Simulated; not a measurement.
# I_C in SiC (P6_3mc): charge-transition levels and formation energies

Charge states of I_C in SiC (P6_3mc), set against the band edges. Model: a cell of 108 host atoms with 1 C taken out and 1 I put in.

Method: place-levels on r2SCAN runs: charge-transition levels and formation energies with image-charge correction and potential alignment at the atomic sites; PAW set soft_1.

**Measured values to reproduce.**

For SiC, 6H (bulk crystal, literature), “Charge spill-out and work function of few-layer graphene on SiC(0001)” (2018, arxiv:1806.04908) quotes earlier work: band gap (indirect gap, experimental literature value) 3.03 eV [Literature value cited in passing in the theory part; temperature and measurement method …].

### 1. Starting point

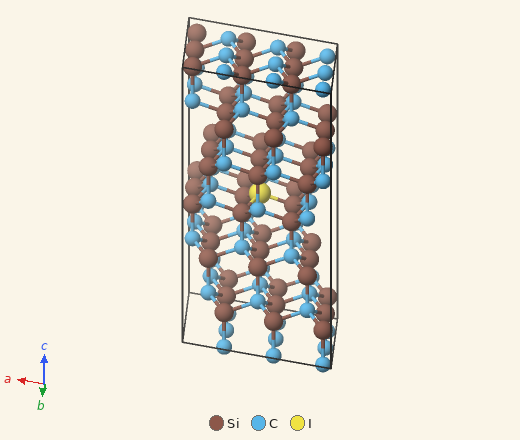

The starting structure, seen from a free direction (silicon brown, carbon blue, iodine yellow). Bonds to atoms that aren't drawn are left out. Some periodic images of atoms are drawn too.

The cell holds 108 atoms: 54 Si, 53 C and 1 I. Cell: a = 9.236 Å, b = 9.236 Å, c = 15.108 Å, α = 90.0°, β = 90.0°, γ = 120.0°. It derives from SiC (space group P6_3mc). Nearest the centre at fractional (0.556, 0.444, 0.542): I59 at 0.00 Å, Si89 at 1.89 Å, Si53 at 1.89 Å, Si101 at 1.89 Å, Si51 at 1.89 Å, C23 at 3.08 Å, C47 at 3.08 Å, C11 at 3.08 Å.

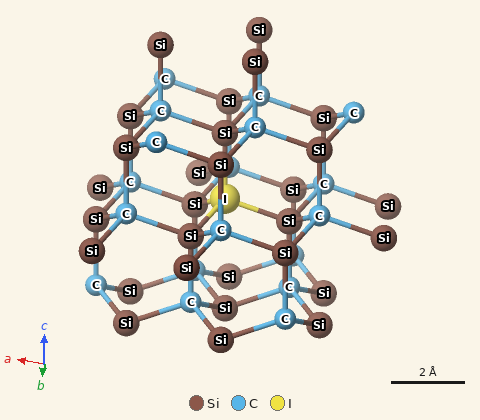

The atoms within 5 Å of the centre.

Known beforehand: the electronic dielectric constant, (7.09, 7.09, 7.35), and the static one, (10.43, 10.43, 10.95), computed on the host (DFPT, PBEsol, on the r2SCAN cell), and a cell off the functional's own equilibrium shifts the ionic part.

The cell's shortest repeat is 9.2 Å.

### 2. What was run first

Levels follow from differences of total energies between charge states, each relaxed by itself.

Random displacements of about 0.05 Å break the site symmetry at the start, so that the relaxation can reach a distorted minimum if there is one. Forces are taken at one point at (¼, ¼, ¼). The cell holds 1 electron more than the neutral one, with a uniform background that keeps it neutral on the whole.

The sampling was tested on the host first: at the k-points planned (1x1x1 shifted 0.25 0.25 0.25) its energy lies -0.041 eV an atom from the dense-mesh value, a large miss, so this sampling is coarse for the host.

One state's input; the others differ in charge, spin, start and seed, and in occupations where the table says so.

qm1.relax/input.yaml reads:

```yaml
crystal:
  lattice:
    - [9.23599493, 0.0, 0.0]
    - [-4.61799746, 7.99860624, 0.0]
    - [0.0, 0.0, 15.1078644]
  atoms:
    - { symbol: Si, position: [0.11111111, 0.22222222, 0.8329854] }
    - { symbol: Si, position: [0.22222222, 0.11111111, 0.3329854] }
[... 8 atom lines left out ...]
    - { symbol: C, position: [0.22222222, 0.11111111, 0.54152848] }
[... 11 atom lines left out ...]
    - { symbol: C, position: [0.22222222, 0.44444444, 0.54152848] }
[... 5 atom lines left out ...]
    - { symbol: Si, position: [0.0, 0.66666667, 0.49972248] }
[... 11 atom lines left out ...]
    - { symbol: Si, position: [0.33333333, 0.0, 0.49972248] }
[... 3 atom lines left out ...]
    - { symbol: C, position: [0.44444444, 0.22222222, 0.70799668] }
[... 1 atom line left out ...]
    - { symbol: C, position: [0.55555556, 0.11111111, 0.54152848] }
[... 2 atom lines left out ...]
    - { symbol: Si, position: [0.55555556, 0.44444444, 0.3329854] }
    - { symbol: Si, position: [0.55555556, 0.44444444, 0.66650102] }
[... 1 atom line left out ...]
    - { symbol: Si, position: [0.33333333, 0.33333333, 0.49972248] }
[... 2 atom lines left out ...]
    - { symbol: C, position: [0.33333333, 0.33333333, 0.37436694] }
    - { symbol: C, position: [0.44444444, 0.55555556, 0.70799668] }
[... 1 atom line left out ...]
    - { symbol: I, position: [0.55555556, 0.44444444, 0.54152848] }
[... 11 atom lines left out ...]
    - { symbol: C, position: [0.55555556, 0.77777778, 0.54152848] }
[... 17 atom lines left out ...]
    - { symbol: Si, position: [0.66666667, 0.33333333, 0.49972248] }
[... 2 atom lines left out ...]
    - { symbol: C, position: [0.66666667, 0.33333333, 0.37436694] }
    - { symbol: C, position: [0.77777778, 0.55555556, 0.70799668] }
[... 1 atom line left out ...]
    - { symbol: C, position: [0.88888889, 0.44444444, 0.54152848] }
[... 5 atom lines left out ...]
    - { symbol: Si, position: [0.66666667, 0.66666667, 0.49972248] }
[... 2 atom lines left out ...]
    - { symbol: C, position: [0.66666667, 0.66666667, 0.37436694] }
[... 2 atom lines left out ...]
    - { symbol: C, position: [0.88888889, 0.77777778, 0.54152848] }
    - { symbol: C, position: [0.77777778, 0.88888889, 0.04152848] }
  host:
    repeats: [3, 3, 1]
    atoms:
      - { symbol: Si, position: [0.33333333, 0.66666667, 0.8329854] }
      - { symbol: Si, position: [0.66666667, 0.33333333, 0.3329854] }
      # ... 10 more atoms of the perfect host
total_charge: -1
basis:
  ecutwfc: 500
  xc_grid: 2
hamiltonian:
  xc: r2scan
  pseudopotentials: { kind: paw, paw: { folder: soft_1 } }
kpoints:
  mp_grid: { grid: [1, 1, 1], shift: [0.25, 0.25, 0.25] }
scf:
  occupations: { method: fixed }
  max_iter: 60
output:
  forces: true
  charged_corrections:
    epsilon: [7.09, 7.09, 7.35]
    static_epsilon: [10.43, 10.43, 10.95]
    defect_position: [0.555556, 0.444444, 0.541528]
relax:
  f_tol: 0.02
  max_steps: 80
  random_displacement: { amplitude: 0.05, seed: 9511 }
checkpoint:
  write: "../qm1.relax.run"
  compress: false
  write_wavefunctions: true
  write_every: 100000
```

Command:

```
$ dft run input.yaml --threads 4 --pin off --max-ram 15073MiB --backend cpu --events-out ev --progress --plain --runs-dir out
```

The relaxed structure is kept and the sampling changed to a 2×2×2 shifted mesh.

The run of this state that the levels use, under r2SCAN:

qm1.point/input.yaml reads:

```yaml
crystal:
  checkpoint: "../qm1.relax.run"
  host: checkpoint
total_charge: -1
basis:
  ecutwfc: 500
  xc_grid: 2
hamiltonian:
  xc: r2scan
  pseudopotentials: { kind: paw, paw: { folder: soft_1 } }
kpoints:
  mp_grid: { grid: [2, 2, 2], shift: [0.5, 0.5, 0.5] }
scf:
  occupations: { method: fermi_dirac, width: 0.01 }
  max_iter: 60
output:
  forces: true
  eigenvalues: true
  charged_corrections:
    epsilon: [7.09, 7.09, 7.35]
    static_epsilon: [10.43, 10.43, 10.95]
    defect_position: [0.555556, 0.444444, 0.541528]
  eigenstates: { localisation: true }
  populations: true
  band_densities: [{ bands: [v1, v1] }, { bands: [c1, c1] }]
  write_density: true
  write_potential: true
  volumetric_format: npy
  elf: true
checkpoint:
  read: "../qm1.relax.run"
  write: "../qm1.point.run"
  compress: false
  write_wavefunctions: false
  write_every: 100000
```

Relaxations under r2SCAN at one point at (¼, ¼, ¼); times on 4 threads of Intel Xeon 6975P-C (Granite Rapids), shared host:

```
charge  moment (μB)  occupations    outcome  steps  largest displacement against the far atoms (Å)     time
    −1            0        fixed  converged     17                                            0.76  3.4 min
     0            1        fixed  converged     14                                            0.63    7 min
    +1            0        fixed  converged     23                                            0.74  4.3 min
    +2            1        fixed  converged     16                                            0.67    8 min
    −1            2        fixed  converged     16                                            0.67    8 min
    +1            2        fixed  converged     16                                            0.65  7.9 min
```

Single points under r2SCAN at a 2×2×2 shifted mesh; times on 4 threads of Intel Xeon 6975P-C (Granite Rapids), shared host:

```csv
charge,moment (μB),occupations,outcome,time
−1,0,fermi-dirac,converged,91 s
0,1,fermi-dirac,converged,3.6 min
+1,0,fermi-dirac,converged,1.7 min
+2,1,fermi-dirac,converged,3.5 min
−1,2,fermi-dirac,converged,3.9 min
+1,2,fermi-dirac,converged,3.7 min
```

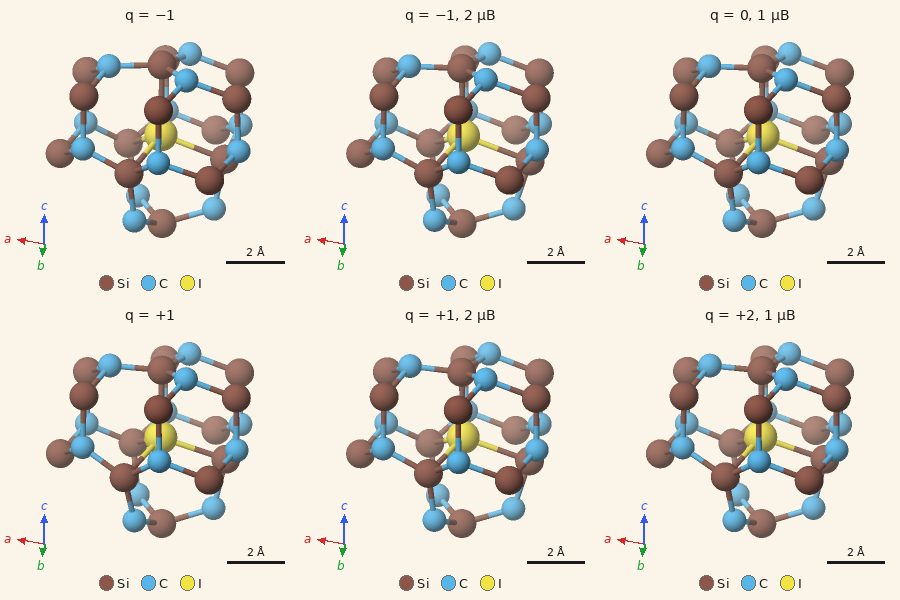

The structures near the centre after relaxation with r2SCAN, by charge.

Distances (Å) from I59 to the nearest atoms after relaxation with r2SCAN:

```
charge  moment (μB)       1.       2.       3.       4.      5.      6.
    −1            0  Si 2.39  Si 2.39  Si 2.56  Si 2.61  C 3.04  C 3.04
    −1            2  Si 2.41  Si 2.49  Si 2.50  Si 2.52  C 3.06  C 3.07
     0            1  Si 2.41  Si 2.48  Si 2.49  Si 2.51  C 3.07  C 3.07
    +1            0  Si 2.39  Si 2.43  Si 2.43  Si 2.52  C 3.01  C 3.04
    +1            2  Si 2.40  Si 2.40  Si 2.48  Si 2.51  C 3.05  C 3.06
    +2            1  Si 2.39  Si 2.40  Si 2.41  Si 2.47  C 3.04  C 3.05
```

(Continued in part 2 of 2.)

[Logs are printed without paths, hosts, clocks, repeated set-up lines and the standing remarks that a program may print on its own settings, such as how far it seeks lower states.]

[Hosts, paths, dates, database ids (printed as entryN), source tags and the programs' standing remarks are cut or masked in the printed files.]

[Where a table of states has a column of steps, it counts the stored structures, which are thinned; the runs took as many ionic steps or more.]

[A defect's name tells the site on which it was built; relaxed atoms can leave that site.]

[For some hosts the program warned that the k-mesh of the response run may be too coarse for force constants and the static dielectric constant; such warnings are not shown here.]
